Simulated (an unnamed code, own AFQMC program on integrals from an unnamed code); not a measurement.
**BGeH (triplet): quantum Monte Carlo beside coupled cluster at angle Ge1–B2–H3 = 159.5°, cc-pVDZ**

How near does AFQMC come to the top of the ladder for BGeH (triplet)?

Program: unnamed code, Gaussian basis, and an in-house AFQMC program on its integrals; all values are calculated. Level of theory: cc-pVDZ, frozen cores. These are calculated values, not measurements.

Plan: PBE (unrestricted); r2SCAN (unrestricted); PBE0 (unrestricted); B3LYP (unrestricted); wB97M-V (unrestricted); B2PLYP (unrestricted); CCSD(T) on UHF; CCSDT(Q) on UHF; Phaseless AFQMC, CISD trial on UHF; Phaseless AFQMC, CISD trial on UHF; Phaseless AFQMC, CISD trial on UHF.

8 further runs of the same task are left out: 8 that didn't finish.

**1. The system**

The geometry derives from a PBE0/def2-TZVP stationary point (not a proven minimum). One angle is set to the value named; bond lengths are kept. No spin-orbit coupling is included. The filled d shell of Ge may be among the frozen orbitals whatever the setting's name suggests; the logs give the count.

3 atoms, charge 0, spin multiplicity 3.

Atoms are counted from 1 here; the program's logs count them from 0.

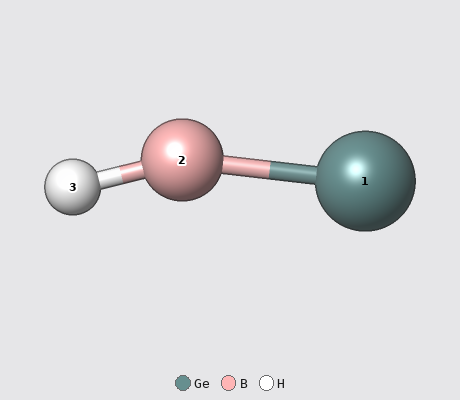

The structure; germanium teal, boron pink, hydrogen white; atoms are numbered from 1 in the order of the file.

**2. PBE (unrestricted)**

Contents of in.yaml:

```yaml
crystal:
  periodic: [false, false, false]
  atoms:
    - {symbol: Ge, position_ang: [0.159682, 0.000000, 1.662754]}
    - {symbol: B, position_ang: [-0.185586, 0.000000, -0.246602]}
    - {symbol: H, position_ang: [0.025904, 0.000000, -1.416153]}
basis:
  gaussian: {orbitals: cc-pVDZ}
magnetization: {spin_polarized: true, initial_magnetization: 2}
hamiltonian: {xc: {name: PBE}}
output: {orbitals: {seedname: orbitals}}
```

Run with:

```sh
> dft run in.yaml --threads 1 --pin off --events-out ev --progress --plain --max-ram 1382MiB
```

Standard output:

```text
Functional definition: PBE
  name "PBE"
  cite "Perdew, Burke & Ernzerhof, Phys. Rev. Lett. 77, 3865 (1996) doi:10.1103/PhysRevLett.77.3865"
  parent pbe
  parameter kappa = 0.804
  parameter beta = 0.06672455060314922
  exchange = pbe_x(kappa = kappa, mu = beta*pi^2/3)
  correlation = pbe_c(beta = beta)
587 factors; their error is unknown
mean field evaluation 1: about -57194.2679 eV, gradient 1.8e1 eV
mean field evaluation 2: about -57185.6995 eV, gradient 3.2e1 eV
mean field evaluation 4: about -57197.0736 eV, gradient 1.7e0 eV
mean field evaluation 8: about -57197.0845 eV, gradient 3.6e-2 eV
mean field evaluation 16: about -57197.0845 eV, gradient 2.6e-5 eV
mean field -57197.08454944 eV, -2101.9540876154 hartree, gradient 2.6e-5 eV, S^2 2.007340; 0 other end points of the search recorded, 0 dependent functions left out
reference -57197.08457645 eV, -2101.9540886081 hartree; 20, 18 occupied and 26, 28 virtual orbitals, 587 factors
Total energy: -57197.08457645 eV, -2101.9540886081 hartree
```

Run time: 0.54 s. Hardware: 1 thread of Intel Xeon 6975P-C (Granite Rapids), shared host.

From the report: ⟨S²⟩ of the determinant 2.007 (pure triplet: 2.00).

**3. r2SCAN (unrestricted)**

in.yaml, as its differences from that of step 2:

```diff
@@ -9,3 +9,2 @@
 magnetization: {spin_polarized: true, initial_magnetization: 2}
-hamiltonian: {xc: {name: PBE}}
-output: {orbitals: {seedname: orbitals}}
+hamiltonian: {xc: {name: r2SCAN}}
```

Same command.

Standard output:

```text
Functional definition: r2SCAN
  name "r2SCAN"
  cite "Furness, Kaplan, Ning, Perdew & Sun, J. Phys. Chem. Lett. 11, 8208 (2020) doi:10.1021/acs.jpclett.0c02405"
  cite "Furness, Kaplan, Ning, Perdew & Sun, J. Phys. Chem. Lett. 11, 9248 (2020) doi:10.1021/acs.jpclett.0c03077"
  parent r2scan
  parameter k0 = 0.174
  parameter k1 = 0.065
  parameter a1 = 4.9479
  exchange = r2scan_x(k0 = k0, k1 = k1, a1 = a1)
  correlation = r2scan_c
587 factors; their error is unknown
mean field evaluation 1: about -57204.1699 eV, gradient 1.4e1 eV
mean field evaluation 2: about -57199.8355 eV, gradient 2.4e1 eV
mean field evaluation 4: about -57206.0161 eV, gradient 8.1e-1 eV
mean field evaluation 8: about -57206.0086 eV, gradient 3.3e-2 eV
mean field evaluation 16: about -57206.0086 eV, gradient 2.3e-5 eV
mean field -57206.00861195 eV, -2102.2820408639 hartree, gradient 2.3e-5 eV, S^2 2.017219; 0 other end points of the search recorded, 0 dependent functions left out
reference -57206.00862136 eV, -2102.2820412097 hartree; 20, 18 occupied and 26, 28 virtual orbitals, 587 factors
Total energy: -57206.00862136 eV, -2102.2820412097 hartree
```

It took 1.5 s on 1 thread of Intel Xeon 6975P-C (Granite Rapids), shared host.

From the report: ⟨S²⟩ of the determinant 2.017 (pure triplet: 2.00).

**4. PBE0 (unrestricted)**

in.yaml, as its differences from that of step 3:

```diff
@@ -9,2 +9,3 @@
 magnetization: {spin_polarized: true, initial_magnetization: 2}
-hamiltonian: {xc: {name: r2SCAN}}
+hamiltonian: {xc: {name: PBE0}}
+output: {orbitals: {seedname: orbitals}}
```

The command is unchanged.

Standard output:

```text
Functional definition: PBE0
  name "PBE0"
  cite "Adamo & Barone, J. Chem. Phys. 110, 6158 (1999) doi:10.1063/1.478522"
  cite "Perdew, Burke & Ernzerhof, Phys. Rev. Lett. 77, 3865 (1996) doi:10.1103/PhysRevLett.77.3865"
  parent pbe
  parameter a = 0.25
  parameter kappa = 0.804
  parameter beta = 0.06672455060314922
  exchange = (1 - a)*pbe_x(kappa = kappa, mu = beta*pi^2/3) + a*exact_x
  correlation = pbe_c(beta = beta)
506 factors; integrals over basis functions are off by at most 8.1e-4 eV
mean field evaluation 1: about -57197.3906 eV, gradient 1.2e1 eV
mean field evaluation 2: about -57196.0715 eV, gradient 1.6e1 eV
mean field evaluation 4: about -57198.6481 eV, gradient 4.1e-1 eV
mean field evaluation 8: about -57198.6753 eV, gradient 2.0e-2 eV
mean field evaluation 16: about -57198.6753 eV, gradient 3.9e-5 eV
mean field -57198.67526934 eV, -2102.0125454938 hartree, gradient 3.9e-5 eV, S^2 2.010229; 0 other end points of the search recorded, 0 dependent functions left out
reference -57198.67528970 eV, -2102.0125462417 hartree; 20, 18 occupied and 26, 28 virtual orbitals, 506 factors
Total energy: -57198.67528970 eV, -2102.0125462417 hartree
```

It took 0.81 s on 1 thread of Intel Xeon 6975P-C (Granite Rapids), shared host.

From the report: ⟨S²⟩ of the determinant 2.010 (pure triplet: 2.00).

**5. B3LYP (unrestricted)**

in.yaml, as its differences from that of step 4:

```diff
@@ -9,3 +9,2 @@
 magnetization: {spin_polarized: true, initial_magnetization: 2}
-hamiltonian: {xc: {name: PBE0}}
-output: {orbitals: {seedname: orbitals}}
+hamiltonian: {xc: {name: B3LYP}}
```

Same command.

Standard output:

```text
Functional definition: B3LYP
  name "B3LYP"
  cite "Stephens, Devlin, Chabalowski & Frisch, J. Phys. Chem. 98, 11623 (1994) doi:10.1021/j100096a001"
  cite "Becke, Phys. Rev. A 38, 3098 (1988) doi:10.1103/PhysRevA.38.3098"
  cite "Lee, Yang & Parr, Phys. Rev. B 37, 785 (1988) doi:10.1103/PhysRevB.37.785"
  cite "Vosko, Wilk & Nusair, Can. J. Phys. 58, 1200 (1980) doi:10.1139/p80-159"
  parameter a0 = 0.2
  parameter ax = 0.72
  parameter ac = 0.81
  exchange = (1 - a0 - ax)*slater_x + ax*b88_x + a0*exact_x
  correlation = (1 - ac)*vwn_rpa_c + ac*lyp_c
506 factors; integrals over basis functions are off by at most 8.1e-4 eV
mean field evaluation 1: about -57206.5261 eV, gradient 1.4e1 eV
mean field evaluation 2: about -57204.0876 eV, gradient 2.0e1 eV
mean field evaluation 4: about -57208.1915 eV, gradient 5.4e-1 eV
mean field evaluation 8: about -57208.2147 eV, gradient 3.2e-2 eV
mean field evaluation 16: about -57208.2148 eV, gradient 8.9e-5 eV
mean field -57208.21475931 eV, -2102.3631152839 hartree, gradient 2.4e-5 eV, S^2 2.006448; 0 other end points of the search recorded, 0 dependent functions left out
reference -57208.21493788 eV, -2102.3631218461 hartree; 20, 18 occupied and 26, 28 virtual orbitals, 506 factors
Total energy: -57208.21493788 eV, -2102.3631218461 hartree
```

Wall time 0.99 s (1 thread of Intel Xeon 6975P-C (Granite Rapids), shared host).

From the report: ⟨S²⟩ of the determinant 2.006 (pure triplet: 2.00).

**6. wB97M-V (unrestricted)**

in.yaml, as its differences from that of step 5:

```diff
@@ -9,2 +9,3 @@
 magnetization: {spin_polarized: true, initial_magnetization: 2}
-hamiltonian: {xc: {name: B3LYP}}
+hamiltonian: {xc: {name: wB97M-V}}
+output: {orbitals: {seedname: orbitals}}
```

The command is unchanged.

Standard output:

```text
Functional definition: wB97M-V
  name "wB97M-V"
  cite "Mardirossian & Head-Gordon, J. Chem. Phys. 144, 214110 (2016) doi:10.1063/1.4952647"
  cite "Becke, J. Chem. Phys. 107, 8554 (1997) doi:10.1063/1.475007"
  cite "Vydrov & Van Voorhis, J. Chem. Phys. 133, 244103 (2010) doi:10.1063/1.3521275"
  # Of w^i u^j: cxij and so on, Table III.
  parameter omega = 0.3/bohr
  parameter cx = 0.15
  parameter cx01 = 1.007
  parameter cx10 = 0.259
  parameter css00 = 0.443
  parameter css04 = -1.437
  parameter css10 = -4.535
  parameter css20 = -3.390
  parameter css43 = 4.278
  parameter cos00 = 1.000
  parameter cos10 = 1.358
  parameter cos20 = 2.924
  parameter cos21 = -8.812
  parameter cos60 = -1.390
  parameter cos61 = 9.142
  parameter b = 6.0
  parameter c = 0.01
  gx(w, u) = 1 - cx + cx01*u + cx10*w
  gss(w, u) = css00 + css04*u^4 + css10*w + css20*w^2 + css43*w^4*u^3
  gos(w, u) = cos00 + cos10*w + (cos20 + cos21*u)*w^2 + (cos60 + cos61*u)*w^6
  exchange = spin_sum(e_x_unif_sr(omega)*gx(b97_w, b97_u_x)) + cx*exact_x_sr(omega) + exact_x_lr(omega)
  correlation = spin_sum(e_c_pw_mod_same_spin*gss(b97_w, b97_u_same))
      + integral(e_c_pw_mod_opposite_spin*gos(b97_w_opposite, b97_u_opposite)) + vv10(b, c)
506 factors; integrals over basis functions are off by at most 8.1e-4 eV
148 factors; integrals over basis functions are off by at most 8.8e-6 eV
mean field evaluation 1: about -57202.8665 eV, gradient 6.4e0 eV
mean field evaluation 2: about -57203.1271 eV, gradient 3.6e0 eV
mean field evaluation 4: about -57203.2471 eV, gradient 2.4e-1 eV
mean field evaluation 8: about -57203.2657 eV, gradient 5.6e-2 eV
mean field evaluation 16: about -57203.2659 eV, gradient 6.7e-4 eV
mean field -57203.26593199 eV, -2102.1812492345 hartree, gradient 3.0e-5 eV, S^2 2.005808; 0 other end points of the search recorded, 0 dependent functions left out
reference -57203.26596131 eV, -2102.1812503118 hartree; 20, 18 occupied and 26, 28 virtual orbitals, 506 factors
Total energy: -57203.26596131 eV, -2102.1812503118 hartree
```

Wall time 3.2 s (1 thread of Intel Xeon 6975P-C (Granite Rapids), shared host).

From the report: ⟨S²⟩ of the determinant 2.006 (pure triplet: 2.00).

**7. B2PLYP (unrestricted)**

in.yaml, as its differences from that of step 6:

```diff
@@ -9,3 +9,3 @@
 magnetization: {spin_polarized: true, initial_magnetization: 2}
-hamiltonian: {xc: {name: wB97M-V}}
-output: {orbitals: {seedname: orbitals}}
+hamiltonian: {xc: {name: B2PLYP}}
+correlation: {electrons: outside_noble_gas}
```

Same command.

Standard output:

```text
Functional definition: B2PLYP
  name "B2PLYP"
  cite "Grimme, J. Chem. Phys. 124, 034108 (2006) doi:10.1063/1.2148954"
  cite "Becke, Phys. Rev. A 38, 3098 (1988) doi:10.1103/PhysRevA.38.3098"
  cite "Lee, Yang & Parr, Phys. Rev. B 37, 785 (1988) doi:10.1103/PhysRevB.37.785"
  parameter a = 0.53
  parameter c = 0.27
  exchange = (1 - a)*b88_x + a*exact_x
  correlation = (1 - c)*lyp_c + c*(mp2_os + mp2_ss)
506 factors; integrals over basis functions are off by at most 8.1e-4 eV
mean field evaluation 1: about -57192.7233 eV, gradient 8.2e0 eV
mean field evaluation 2: about -57192.7420 eV, gradient 8.2e0 eV
mean field evaluation 4: about -57193.3670 eV, gradient 9.8e-1 eV
mean field evaluation 8: about -57193.3807 eV, gradient 5.4e-2 eV
mean field evaluation 16: about -57193.3809 eV, gradient 6.8e-4 eV
mean field -57193.38093508 eV, -2101.8179822983 hartree, gradient 6.9e-6 eV, S^2 2.012690; 0 other end points of the search recorded, 0 dependent functions left out
15 core orbitals not correlated: weight in the atoms' cores, before any rotation towards them, 0.999 or more for the frozen orbitals, at most 0.000 for the correlated occupied ones
reference -57193.38104971 eV, -2101.8179865109 hartree; 5, 3 occupied and 26, 28 virtual orbitals, 506 factors
second order -4.39251501 eV of doubles, -0.00000000 eV of singles
Total energy: -57194.56702877 eV, -2101.8615704372 hartree
```

It took 1 s on 1 thread of Intel Xeon 6975P-C (Granite Rapids), shared host.

From the report: ⟨S²⟩ of the determinant 2.013 (pure triplet: 2.00).

**8. CCSD(T) on UHF**

in.yaml, as its differences from that of step 7:

```diff
@@ -9,3 +9,2 @@
 magnetization: {spin_polarized: true, initial_magnetization: 2}
-hamiltonian: {xc: {name: B2PLYP}}
-correlation: {electrons: outside_noble_gas}
+correlation: {method: ccsd_t, electrons: outside_noble_gas, hamiltonian_folder: ham}
```

The command is unchanged.

Standard output:

```text
Functional definition: HF
  name "HF"
  cite "Fock, Z. Phys. 61, 126 (1930) doi:10.1007/BF01340294"
  parent pbe
  exchange = exact_x
  correlation = 0
506 factors; integrals over basis functions are off by at most 8.1e-4 eV
mean field evaluation 1: about -57157.2198 eV, gradient 7.0e0 eV
mean field evaluation 2: about -57157.2380 eV, gradient 7.0e0 eV
mean field evaluation 4: about -57157.9250 eV, gradient 8.3e-1 eV
mean field evaluation 8: about -57157.9454 eV, gradient 1.4e-1 eV
mean field evaluation 16: about -57157.2201 eV, gradient 7.0e0 eV
mean field evaluation 32: about -57156.7655 eV, gradient 4.8e0 eV
mean field evaluation 64: about -57155.7758 eV, gradient 5.7e-3 eV
mean field evaluation 96: about -57155.4833 eV, gradient 1.4e-2 eV
mean field evaluation 128: about -57154.6118 eV, gradient 3.4e-2 eV
mean field evaluation 160: about -57155.7703 eV, gradient 2.9e-3 eV
mean field -57157.94731850 eV, -2100.5158209067 hartree, gradient 3.1e-6 eV, S^2 2.036931; 9 other end points of the search recorded, 0 dependent functions left out
determinant -57157.94731850 eV, -2100.5158209067 hartree, with singles and doubles -57162.13062895 eV, -2100.6695547302 hartree
determinant -57155.77581684 eV, -2100.4360196926 hartree, with singles and doubles -57160.38448011 eV, -2100.6053849438 hartree
determinant -57155.77028270 eV, -2100.4358163166 hartree, with singles and doubles -57160.38065563 eV, -2100.6052443968 hartree
determinant -57155.48327191 eV, -2100.4252688648 hartree, with singles and doubles -57159.29483383 eV, -2100.5653411816 hartree
determinant -57155.27353573 eV, -2100.4175612022 hartree, with singles and doubles -57159.11153041 eV, -2100.5586049051 hartree
determinant -57154.61189134 eV, -2100.3932462195 hartree, with singles and doubles -57158.30421736 eV, -2100.5289366978 hartree
15 core orbitals not correlated: weight in the atoms' cores, before any rotation towards them, 0.999 or more for the frozen orbitals, at most 0.000 for the correlated occupied ones
reference -57157.94731850 eV, -2100.5158209067 hartree; 5, 3 occupied and 26, 28 virtual orbitals, 506 factors
second order -3.35627521 eV of doubles, -0.00000000 eV of singles
cycle   1  -4.18354429 eV  change   -2.3e-4 eV  update   1.7e-3
cycle   2  -4.18414323 eV  change   -6.0e-4 eV  update   1.4e-3
cycle   3  -4.18393166 eV  change    2.1e-4 eV  update   6.7e-4
cycle   4  -4.18411250 eV  change   -1.8e-4 eV  update   4.4e-4
cycle   5  -4.18454903 eV  change   -4.4e-4 eV  update   2.1e-4
cycle   6  -4.18462688 eV  change   -7.8e-5 eV  update   1.3e-4
cycle   7  -4.18445220 eV  change    1.7e-4 eV  update   5.8e-5
cycle   8  -4.18442741 eV  change    2.5e-5 eV  update   1.3e-5
cycle   9  -4.18442934 eV  change   -1.9e-6 eV  update   5.9e-6
perturbative correction -0.15669385 eV, -0.0057583928 hartree
Total energy: -57162.28844169 eV, -2100.6753542414 hartree
```

Run time: 2.3 s. Hardware: 1 thread of Intel Xeon 6975P-C (Granite Rapids), shared host.

From the report: ⟨S²⟩ of the determinant 2.037 (pure triplet: 2.00); correlation -4.3411 eV; T1 0.024; largest double amplitude 0.09.

This run also writes the integrals to the folder ham.

**9. CCSDT(Q) on UHF**

in.yaml, as its differences from that of step 8:

```diff
@@ -9,2 +9,2 @@
 magnetization: {spin_polarized: true, initial_magnetization: 2}
-correlation: {method: ccsd_t, electrons: outside_noble_gas, hamiltonian_folder: ham}
+correlation: {method: ccsdt_q, electrons: outside_noble_gas}
```

The command is unchanged.

Standard output:

```text
Functional definition: HF
  name "HF"
  cite "Fock, Z. Phys. 61, 126 (1930) doi:10.1007/BF01340294"
  parent pbe
  exchange = exact_x
  correlation = 0
860 factors; integrals over basis functions are off by at most 1.5e-7 eV
mean field evaluation 1: about -57157.2139 eV, gradient 7.0e0 eV
mean field evaluation 2: about -57157.2369 eV, gradient 7.0e0 eV
mean field evaluation 4: about -57157.9249 eV, gradient 8.3e-1 eV
mean field evaluation 8: about -57157.9455 eV, gradient 1.4e-1 eV
mean field evaluation 16: about -57157.2141 eV, gradient 7.0e0 eV
mean field evaluation 32: about -57156.9271 eV, gradient 4.3e0 eV
mean field evaluation 64: about -57155.7759 eV, gradient 5.5e-3 eV
mean field evaluation 96: about -57155.4549 eV, gradient 7.7e-1 eV
mean field evaluation 128: about -57155.2736 eV, gradient 4.7e-4 eV
mean field evaluation 160: about -57155.7664 eV, gradient 1.5e-1 eV
mean field evaluation 192: about -57155.7759 eV, gradient 2.2e-3 eV
mean field -57157.94735788 eV, -2100.5158223539 hartree, gradient 2.9e-6 eV, S^2 2.036931; 9 other end points of the search recorded, 0 dependent functions left out
determinant -57157.94735788 eV, -2100.5158223539 hartree, with singles and doubles -57162.13066771 eV, -2100.6695561544 hartree
determinant -57155.77585932 eV, -2100.4360212536 hartree, with singles and doubles -57160.38452483 eV, -2100.6053865873 hartree
determinant -57155.77032348 eV, -2100.4358178155 hartree, with singles and doubles -57160.38067942 eV, -2100.6052452711 hartree
determinant -57155.48331122 eV, -2100.4252703093 hartree, with singles and doubles -57159.29487730 eV, -2100.5653427793 hartree
determinant -57155.27357839 eV, -2100.4175627699 hartree, with singles and doubles -57159.11157478 eV, -2100.5586065357 hartree
determinant -57154.61193548 eV, -2100.3932478414 hartree, with singles and doubles -57158.30425936 eV, -2100.5289382414 hartree
15 core orbitals not correlated: weight in the atoms' cores, before any rotation towards them, 0.999 or more for the frozen orbitals, at most 0.000 for the correlated occupied ones
reference -57157.94735788 eV, -2100.5158223539 hartree; 5, 3 occupied and 26, 28 virtual orbitals, 860 factors
second order -3.35628162 eV of doubles, -0.00000000 eV of singles
cycle   1  -3.92811004 eV  change   -5.7e-1 eV  update   7.9e-2
cycle   2  -4.30101751 eV  change   -3.7e-1 eV  update   3.8e-2
cycle   3  -4.36804871 eV  change   -6.7e-2 eV  update   1.8e-2
cycle   4  -4.37031505 eV  change   -2.3e-3 eV  update   9.4e-3
cycle   5  -4.37623259 eV  change   -5.9e-3 eV  update   5.7e-3
cycle   6  -4.37779595 eV  change   -1.6e-3 eV  update   3.6e-3
cycle   7  -4.37743759 eV  change    3.6e-4 eV  update   2.2e-3
cycle   8  -4.37939242 eV  change   -2.0e-3 eV  update   1.4e-3
cycle   9  -4.37939195 eV  change    4.6e-7 eV  update   8.1e-4
cycle  10  -4.37889607 eV  change    5.0e-4 eV  update   4.4e-4
cycle  11  -4.37912782 eV  change   -2.3e-4 eV  update   2.5e-4
cycle  12  -4.37929420 eV  change   -1.7e-4 eV  update   1.6e-4
cycle  13  -4.37943536 eV  change   -1.4e-4 eV  update   7.9e-5
cycle  14  -4.37939635 eV  change    3.9e-5 eV  update   4.6e-5
cycle  15  -4.37933948 eV  change    5.7e-5 eV  update   2.5e-5
cycle  16  -4.37933758 eV  change    1.9e-6 eV  update   1.4e-5
cycle  17  -4.37933918 eV  change   -1.6e-6 eV  update   8.2e-6
cycle  18  -4.37934526 eV  change   -6.1e-6 eV  update   4.2e-6
cycle  19  -4.37934683 eV  change   -1.6e-6 eV  update   2.2e-6
cycle  20  -4.37934529 eV  change    1.5e-6 eV  update   1.1e-6
cycle  21  -4.37934453 eV  change    7.6e-7 eV  update   5.9e-7
perturbative correction -0.01040345 eV, -0.0003823198 hartree
Total energy: -57162.33710586 eV, -2100.6771426167 hartree
```

Run time: 8 s. Hardware: 1 thread of Intel Xeon 6975P-C (Granite Rapids), shared host.

From the report: ⟨S²⟩ of the determinant 2.037 (pure triplet: 2.00); correlation -4.3897 eV; T1 0.026; largest double amplitude 0.11.

(Part 1 of 2 ends here.)
